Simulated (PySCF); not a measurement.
# Sulfuryl fluoride (SO2F2): electronic excitations at several levels of theory

Aim: compute the electronic excitations of Sulfuryl fluoride (SO2F2) (`O=S(=O)(F)F`) at several levels, and see how far they spread and what each costs.

Computed with PySCF 2.14.0, with density-fitted response routines of our own, on a single molecule in the gas phase. Atoms count from 0, in the outputs and in this text.

**What was measured.**

From NIST CCCBDB Release 22 (SRD 101), experimental dipoles, for the gas: dipole moment 1.12 D.

The results are compared with them further down.

## 1. The starting structure

5 atoms, charge 0, multiplicity 1; geometry from: MMFF94s.

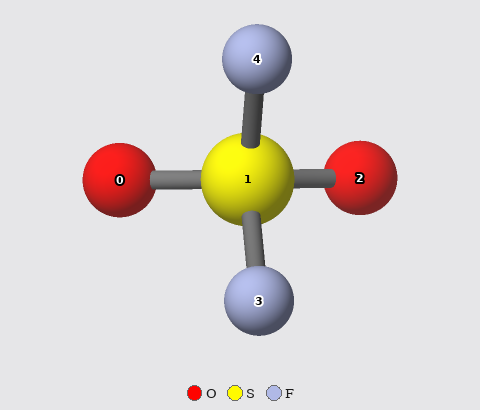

As it starts; oxygen red, sulfur yellow, fluorine light blue, atoms numbered.

## 2. Optimising the geometry at PBE0-D3(BJ)/def2-SVP

Job settings and geometry (Å):

```
{"job": {"xc": "PBE0", "basis": "def2-SVP", "d3": "d3bj", "grid": 1, "kind": "geom"}, "charge": 0, "multiplicity": 1}
O     -0.228879    -1.082663    -1.012972
S     -0.038966    -0.095833     0.027488
O     -0.348082    -0.336338     1.419991
F     -0.875208     1.184302    -0.406173
F      1.491134     0.330533    -0.028334
```

Output:

```text
step   0  E = -747.35901153  max force = 0.051374
step   1  E = -747.36695090  max force = 0.007751
step   2  E = -747.36758863  max force = 0.005799
step   3  E = -747.36763468  max force = 0.000923
step   4  E = -747.36763968  max force = 0.000298
optimisation converged
```

Run time: 5.2 s. Hardware: 1 thread, shared host.

The steps of the relaxation:

| step | energy from step 0 (eV) | largest force component (eV/Å) |
| --- | --- | --- |
| 0 | 0.0000 | 2.6418 |
| 1 | -0.2160 | 0.3986 |
| 2 | -0.2334 | 0.2982 |
| 3 | -0.2346 | 0.0475 |
| 4 | -0.2348 | 0.0153 |

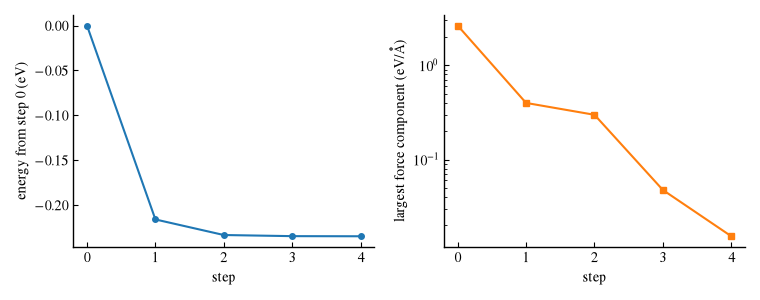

Energy and largest force along the relaxation.

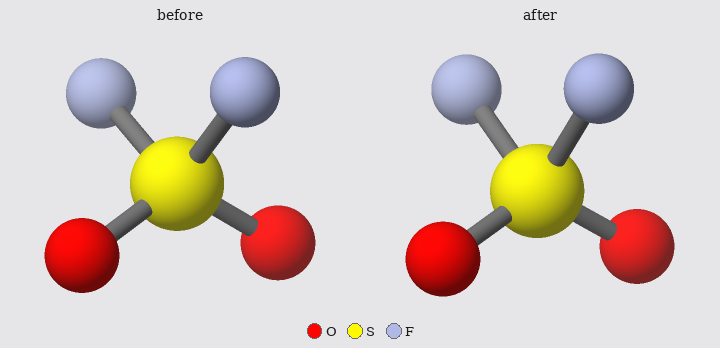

The geometry before (left) and after (right).

Distances of close pairs at the start and the end, largest changes first:

```csv
bond,before (Å),after (Å),change (Å)
O0–S1,1.447,1.424,-0.023
S1–O2,1.447,1.424,-0.022
S1–F3,1.589,1.576,-0.014
S1–F4,1.589,1.576,-0.014
```

The end geometry stands in the next job.

```csv
at the end point,value
point group (found at 0.08 Å tolerance),C2v
"rotational constants (GHz, main isotopes)","4.929, 4.863, 4.847"
dipole moment (D),0.78
```

## 3. Ultraviolet spectrum: PBE0/aug-cc-pVDZ

Job settings and geometry (Å):

```
{"job": {"kind": "uv", "xc": "PBE0", "basis": "aug-cc-pVDZ"}, "charge": 0, "multiplicity": 1}
O     -0.347937    -0.362147     1.421549
S     -0.061405    -0.149824     0.042903
O     -0.245894    -1.098279    -1.003336
F      1.406364     0.412477    -0.066417
F     -0.751126     1.197787    -0.394693
```

Level: TDDFT PBE0/aug-cc-pVDZ, vertical, gas phase, core orbitals frozen in the response.

Output:

```text
coarse grid: 5968 points
cycle   1  E = -747.5651660759  dE =  1.611e+00  |g| = 1.160e+00  |ddm| = 4.204e+00
cycle   2  E = -747.0069696628  dE =  5.582e-01  |g| = 2.097e+00  |ddm| = 4.542e+00
cycle   3  E = -747.8047936482  dE = -7.978e-01  |g| = 2.520e-01  |ddm| = 3.004e+00
cycle   4  E = -747.8150875534  dE = -1.029e-02  |g| = 7.377e-02  |ddm| = 3.367e-01
cycle   5  E = -747.8159608096  dE = -8.733e-04  |g| = 4.663e-03  |ddm| = 7.475e-02
cycle   6  E = -747.8159654810  dE = -4.671e-06  |g| = 7.053e-04  |ddm| = 7.505e-03
final grid: 57376 points
cycle   7  E = -747.8202167048  dE = -1.393e-05  |g| = 4.186e-03  |ddm| = 3.713e-02
cycle   8  E = -747.8202130333  dE =  3.672e-06  |g| = 6.133e-03  |ddm| = 1.223e-02
cycle   9  E = -747.8202196688  dE = -6.635e-06  |g| = 1.211e-03  |ddm| = 7.627e-03
cycle  10  E = -747.8202199379  dE = -2.691e-07  |g| = 7.182e-05  |ddm| = 1.806e-03
cycle  11  E = -747.8202199380  dE = -1.710e-10  |g| = 6.765e-05  |ddm| = 1.554e-04
cycle  12  E = -747.8202199388  dE = -8.104e-10  |g| = 1.733e-05  |ddm| = 9.183e-05
converged SCF energy = -747.8202199388

Static polarisability (au): isotropic 28.652, principal 26.271 28.165 31.521

Singlet excitations
state   eV       nm        f      main configurations
  1   7.7362    160.3   0.00219   H->L 0.98
  2   8.0818    153.4   0.00000   H-1->L 0.97
  3   8.4683    146.4   0.00000   H->L+1 0.98
  4   9.2634    133.8   0.03722   H-2->L 0.93
  5   9.3528    132.6   0.00768   H-1->L+1 0.64, H->L+2 0.29
  6   9.6208    128.9   0.06346   H-3->L 0.87, H-2->L+1 0.10
  7  10.0244    123.7   0.00000   H-1->L+2 0.90, H-1->L+6 0.08
  8  10.2060    121.5   0.00588   H-3->L+1 0.96
  9  10.3389    119.9   0.03981   H->L+2 0.52, H-4->L 0.24, H-1->L+1 0.14
 10  10.6680    116.2   0.05282   H-2->L+1 0.62, H-3->L+2 0.13, H->L+4 0.12

Triplet excitations (Tamm-Dancoff, eV): 7.2264 7.5863 8.0580 8.0768
```

Wall time 4.9 s (1 thread, shared host).

Frontier orbitals and where they lie:

```csv
orbital,eV,atoms
HOMO−3,-12.40,"O0 36 %, O2 36 %, S1 16 %"
HOMO−2,-12.14,"O0 29 %, O2 29 %, F3 15 %"
HOMO−1,-11.10,"O2 41 %, O0 41 %, S1 8 %"
HOMO,-10.71,"O2 44 %, O0 43 %, S1 5 %"
LUMO,-1.09,"S1 39 %, F4 16 %, F3 16 %"
LUMO+1,0.00,"S1 42 %, O0 19 %, O2 19 %"
LUMO+2,0.85,"S1 54 %, O0 13 %, O2 13 %"
```

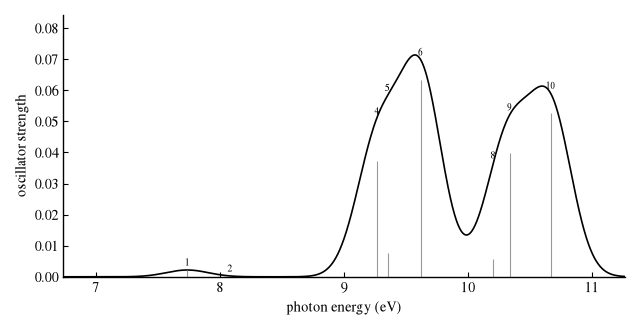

Absorption spectrum from the 10 singlet states computed; above the last one it falls off for lack of states. Lines are broadened to a width of 0.40 eV (Gaussian).

Ground-state properties from the same run:

| property | computed | measured |
| --- | --- | --- |
| dipole moment (D) | 0.82 | 1.12 |
| polarisability (Å³) | 4.25 | – |
| HOMO–LUMO gap (eV) | 9.62 | – |
| −ε(HOMO) (eV) | 10.71 | – |

Measured: gas; NIST CCCBDB Release 22 (SRD 101), experimental dipoles.

## 4. Excited states and response: PBE0/aug-cc-pVTZ

Job settings and geometry (Å):

```
{"job": {"kind": "uv", "xc": "PBE0", "basis": "aug-cc-pVTZ"}, "charge": 0, "multiplicity": 1}
O     -0.347937    -0.362147     1.421549
S     -0.061405    -0.149824     0.042903
O     -0.245894    -1.098279    -1.003336
F      1.406364     0.412477    -0.066417
F     -0.751126     1.197787    -0.394693
```

Level: TDDFT PBE0/aug-cc-pVTZ, vertical, gas phase, core orbitals frozen in the response.

Output:

```text
coarse grid: 5968 points
cycle   1  E = -747.7226926872  dE =  1.544e+00  |g| = 1.219e+00  |ddm| = 3.662e+00
cycle   2  E = -747.1161840579  dE =  6.065e-01  |g| = 2.259e+00  |ddm| = 3.010e+00
cycle   3  E = -747.9649912965  dE = -8.488e-01  |g| = 2.347e-01  |ddm| = 1.991e+00
cycle   4  E = -747.9724386724  dE = -7.447e-03  |g| = 9.404e-02  |ddm| = 2.944e-01
cycle   5  E = -747.9737047521  dE = -1.266e-03  |g| = 7.677e-03  |ddm| = 8.797e-02
cycle   6  E = -747.9737158704  dE = -1.112e-05  |g| = 2.183e-03  |ddm| = 9.138e-03
cycle   7  E = -747.9737166923  dE = -8.219e-07  |g| = 2.974e-04  |ddm| = 2.433e-03
final grid: 57376 points
cycle   8  E = -747.9735009014  dE = -2.679e-05  |g| = 5.497e-03  |ddm| = 5.068e-02
cycle   9  E = -747.9734963160  dE =  4.585e-06  |g| = 7.363e-03  |ddm| = 1.286e-02
cycle  10  E = -747.9735046894  dE = -8.373e-06  |g| = 1.803e-03  |ddm| = 8.409e-03
cycle  11  E = -747.9735052179  dE = -5.286e-07  |g| = 1.407e-04  |ddm| = 1.666e-03
cycle  12  E = -747.9735052208  dE = -2.881e-09  |g| = 6.704e-05  |ddm| = 1.770e-04
cycle  13  E = -747.9735052215  dE = -6.191e-10  |g| = 2.788e-05  |ddm| = 8.401e-05
converged SCF energy = -747.9735052215

Static polarisability (au): isotropic 29.069, principal 26.803 28.604 31.800

Singlet excitations
state   eV       nm        f      main configurations
  1   7.8675    157.6   0.00336   H->L 0.97
  2   8.1956    151.3   0.00000   H-1->L 0.96
  3   8.6438    143.4   0.00000   H->L+1 0.98
  4   9.3981    131.9   0.04154   H-2->L 0.93
  5   9.4808    130.8   0.00694   H-1->L+1 0.62, H->L+2 0.28
  6   9.7117    127.7   0.06614   H-3->L 0.90
  7  10.1120    122.6   0.00000   H-1->L+2 0.82, H-1->L+6 0.13
  8  10.3496    119.8   0.00495   H-3->L+1 0.96
  9  10.3933    119.3   0.03754   H->L+2 0.47, H-4->L 0.18, H->L+3 0.15
 10  10.7255    115.6   0.02280   H-2->L+1 0.52, H->L+4 0.29

Triplet excitations (Tamm-Dancoff, eV): 7.3534 7.7032 8.2073 8.2493
```

It took 13 s on 1 thread, shared host.

Key values: HOMO -10.75 eV, LUMO -1.01 eV; lowest singlet 7.87 eV.

## 5. TDDFT and polarisability: PBE0/def2-TZVPD

Job settings and geometry (Å):

```
{"job": {"kind": "uv", "xc": "PBE0", "basis": "def2-TZVPD"}, "charge": 0, "multiplicity": 1}
O     -0.347937    -0.362147     1.421549
S     -0.061405    -0.149824     0.042903
O     -0.245894    -1.098279    -1.003336
F      1.406364     0.412477    -0.066417
F     -0.751126     1.197787    -0.394693
```

Method: TDDFT PBE0/def2-TZVPD, vertical, gas phase, core orbitals frozen in the response.

Output:

```text
coarse grid: 5968 points
cycle   1  E = -747.7511053172  dE =  1.514e+00  |g| = 1.217e+00  |ddm| = 2.157e+00
cycle   2  E = -747.1080157107  dE =  6.431e-01  |g| = 2.322e+00  |ddm| = 2.054e+00
cycle   3  E = -747.9907104030  dE = -8.827e-01  |g| = 2.182e-01  |ddm| = 1.414e+00
cycle   4  E = -747.9966686893  dE = -5.958e-03  |g| = 1.042e-01  |ddm| = 1.473e-01
cycle   5  E = -747.9982731440  dE = -1.604e-03  |g| = 8.668e-03  |ddm| = 4.468e-02
cycle   6  E = -747.9982872802  dE = -1.414e-05  |g| = 2.468e-03  |ddm| = 7.556e-03
cycle   7  E = -747.9982883209  dE = -1.041e-06  |g| = 2.720e-04  |ddm| = 1.391e-03
final grid: 57376 points
cycle   8  E = -748.0089175714  dE = -2.586e-05  |g| = 6.267e-03  |ddm| = 2.854e-02
cycle   9  E = -748.0089091776  dE =  8.394e-06  |g| = 9.145e-03  |ddm| = 6.847e-03
cycle  10  E = -748.0089224276  dE = -1.325e-05  |g| = 1.739e-03  |ddm| = 5.012e-03
cycle  11  E = -748.0089228876  dE = -4.600e-07  |g| = 2.544e-04  |ddm| = 1.109e-03
cycle  12  E = -748.0089228967  dE = -9.143e-09  |g| = 1.278e-04  |ddm| = 1.910e-04
cycle  13  E = -748.0089228992  dE = -2.418e-09  |g| = 2.064e-05  |ddm| = 6.590e-05
cycle  14  E = -748.0089228992  dE = -1.569e-11  |g| = 1.766e-05  |ddm| = 1.978e-05
converged SCF energy = -748.0089228992

Static polarisability (au): isotropic 29.083, principal 26.852 28.600 31.799

Singlet excitations
state   eV       nm        f      main configurations
  1   7.9071    156.8   0.00396   H->L 0.96
  2   8.2397    150.5   0.00000   H-1->L 0.96
  3   8.6969    142.6   0.00000   H->L+1 0.97
  4   9.4420    131.3   0.04231   H-2->L 0.93
  5   9.5226    130.2   0.00617   H-1->L+1 0.60, H->L+2 0.23, H->L+6 0.08
  6   9.7750    126.8   0.06482   H-3->L 0.91
  7  10.1272    122.4   0.00000   H-1->L+2 0.63, H-1->L+5 0.17, H-1->L+6 0.17
  8  10.4190    119.0   0.03559   H->L+5 0.33, H->L+2 0.30, H-4->L 0.16
  9  10.4336    118.8   0.00420   H-3->L+1 0.95
 10  10.7038    115.8   0.00507   H->L+4 0.57, H-2->L+1 0.32

Triplet excitations (Tamm-Dancoff, eV): 7.3876 7.7468 8.2605 8.2984
```

Run time: 12 s. Hardware: 1 thread, shared host.

In short: HOMO -10.76 eV, LUMO -0.99 eV; lowest singlet 7.91 eV.

## 6. Excited states and response: PBE0/6-31+G*

Job settings and geometry (Å):

```
{"job": {"kind": "uv", "xc": "PBE0", "basis": "6-31+G*"}, "charge": 0, "multiplicity": 1}
O     -0.347937    -0.362147     1.421549
S     -0.061405    -0.149824     0.042903
O     -0.245894    -1.098279    -1.003336
F      1.406364     0.412477    -0.066417
F     -0.751126     1.197787    -0.394693
```

With the program's defaults for keys left out, this is: TDDFT PBE0/6-31+G*, vertical, gas phase, core orbitals frozen in the response.

Output:

```text
coarse grid: 5968 points
cycle   1  E = -747.5502744281  dE =  1.585e+00  |g| = 1.135e+00  |ddm| = 3.012e+00
cycle   2  E = -746.9935966063  dE =  5.567e-01  |g| = 2.078e+00  |ddm| = 3.036e+00
cycle   3  E = -747.7849988122  dE = -7.914e-01  |g| = 2.383e-01  |ddm| = 2.141e+00
cycle   4  E = -747.7940355792  dE = -9.037e-03  |g| = 7.545e-02  |ddm| = 2.516e-01
cycle   5  E = -747.7949571231  dE = -9.215e-04  |g| = 3.922e-03  |ddm| = 4.645e-02
cycle   6  E = -747.7949604132  dE = -3.290e-06  |g| = 4.711e-04  |ddm| = 5.615e-03
final grid: 57376 points
cycle   7  E = -747.7708748725  dE = -1.351e-05  |g| = 3.579e-03  |ddm| = 1.891e-02
cycle   8  E = -747.7708736512  dE =  1.221e-06  |g| = 4.469e-03  |ddm| = 6.904e-03
cycle   9  E = -747.7708770993  dE = -3.448e-06  |g| = 1.261e-03  |ddm| = 4.695e-03
cycle  10  E = -747.7708773964  dE = -2.971e-07  |g| = 7.483e-05  |ddm| = 1.174e-03
cycle  11  E = -747.7708773963  dE =  1.316e-10  |g| = 8.165e-05  |ddm| = 1.348e-04
cycle  12  E = -747.7708773975  dE = -1.210e-09  |g| = 1.645e-05  |ddm| = 8.210e-05
cycle  13  E = -747.7708773975  dE = -4.047e-11  |g| = 9.601e-06  |ddm| = 2.218e-05
converged SCF energy = -747.7708773975

Static polarisability (au): isotropic 26.558, principal 23.635 25.832 30.206

Singlet excitations
state   eV       nm        f      main configurations
  1   7.7523    159.9   0.00271   H->L 0.97
  2   8.0950    153.2   0.00000   H-1->L 0.97
  3   8.4815    146.2   0.00000   H->L+1 0.99
  4   9.3021    133.3   0.03904   H-2->L 0.93
  5   9.3584    132.5   0.00727   H-1->L+1 0.64, H->L+2 0.29
  6   9.6738    128.2   0.06657   H-3->L 0.88, H-2->L+1 0.09
  7  10.0299    123.6   0.00000   H-1->L+2 0.90
  8  10.2566    120.9   0.00602   H-3->L+1 0.96
  9  10.3567    119.7   0.03592   H->L+2 0.53, H-4->L 0.26, H-1->L+1 0.13
 10  10.6953    115.9   0.05569   H-2->L+1 0.64, H-3->L+2 0.14, H->L+4 0.09

Triplet excitations (Tamm-Dancoff, eV): 7.2364 7.5982 8.0742 8.0922
```

It took 3.7 s on 1 thread, shared host.

Key values: HOMO -10.80 eV, LUMO -1.16 eV; lowest singlet 7.75 eV.

## 7. Comparing the runs: electronic excitations

Excitations and ground-state properties, with basis size and wall time:

| run | lowest singlet (eV) | brightest (eV) | f | gap (eV) | α (Å³) | μ (D) | functions | time |
| --- | --- | --- | --- | --- | --- | --- | --- | --- |
| PBE0/aug-cc-pVDZ | 7.74 | 9.62 | 0.063 | 9.62 | 4.25 | 0.82 | 119 | 4.9 s |
| PBE0/aug-cc-pVTZ | 7.87 | 9.71 | 0.066 | 9.75 | 4.31 | 0.87 | 234 | 13 s |
| PBE0/def2-TZVPD | 7.91 | 9.78 | 0.065 | 9.78 | 4.31 | 0.87 | 206 | 12 s |
| PBE0/6-31+G* | 7.75 | 9.67 | 0.067 | 9.64 | 3.94 | 0.80 | 94 | 3.7 s |

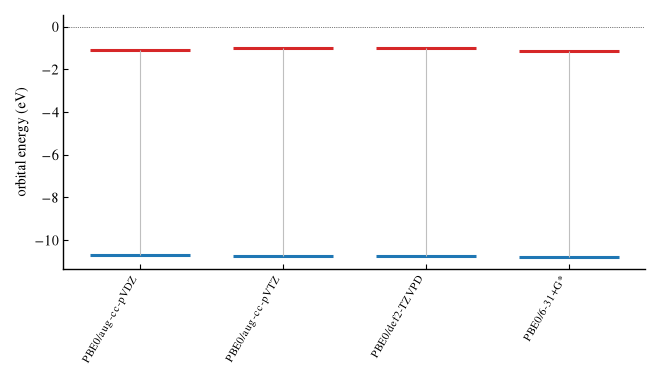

HOMO (blue) and LUMO (red) run by run.

Measured dipole: 1.12 D (gas; NIST CCCBDB Release 22 (SRD 101), experimental dipoles).

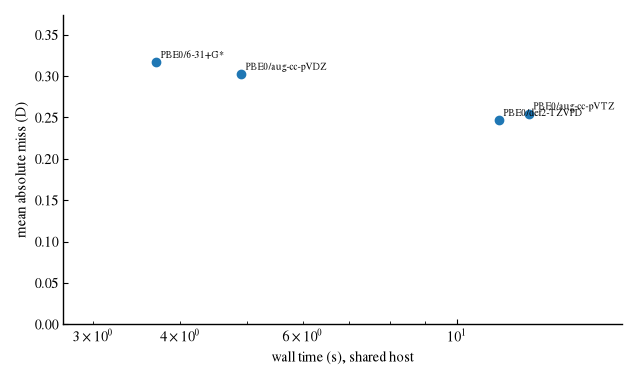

Cost against miss for the measured dipole.

## 8. What came out

```
                                quantity                        value
                             point group                          C2v
    rotational constants (main isotopes)         4.93, 4.86, 4.85 GHz
       lowest singlet (PBE0/aug-cc-pVDZ)  7.74 eV (160 nm), f = 0.002
brightest single state of those computed  state 6, 9.62 eV, f = 0.063
                          lowest triplet                      7.23 eV
             range of the lowest singlet              7.74 to 7.91 eV
```

What this shows: Single values in the summary come from the first run of each kind that ended normally (PBE0/aug-cc-pVDZ), which need not be the best level. Over 4 steps the energy fell by 0.235 eV; of the close pairs, O0–S1 changed most, 1.447 to 1.424 Å. No frequency check was run at this level, so the end point may be a saddle. The first singlet state (HOMO→LUMO 0.98) lies at 7.74 eV and is weak; of the 10 states computed, the strongest absorption comes from state 6 at 9.62 eV (the last state computed is bright too, and its partners may lie past the list). The lowest triplet lies 0.51 eV below the lowest singlet (triplets in Tamm-Dancoff, singlets in full TDDFT). The dipole moment, 0.82 D, compares with 1.12 D measured (one conformer here). The lowest singlet runs from 7.74 eV (PBE0/aug-cc-pVDZ) to 7.91 eV (PBE0/def2-TZVPD), while the orbital gap spans 9.62 to 9.78 eV. The lowest state need not be the same one in every run. For the measured dipole, PBE0/def2-TZVPD misses least (0.25 D, 12 s) and PBE0/6-31+G* most (0.32 D, 3.7 s). One molecule ranks no method: errors cancel, and vibration and temperature are missing from all runs.
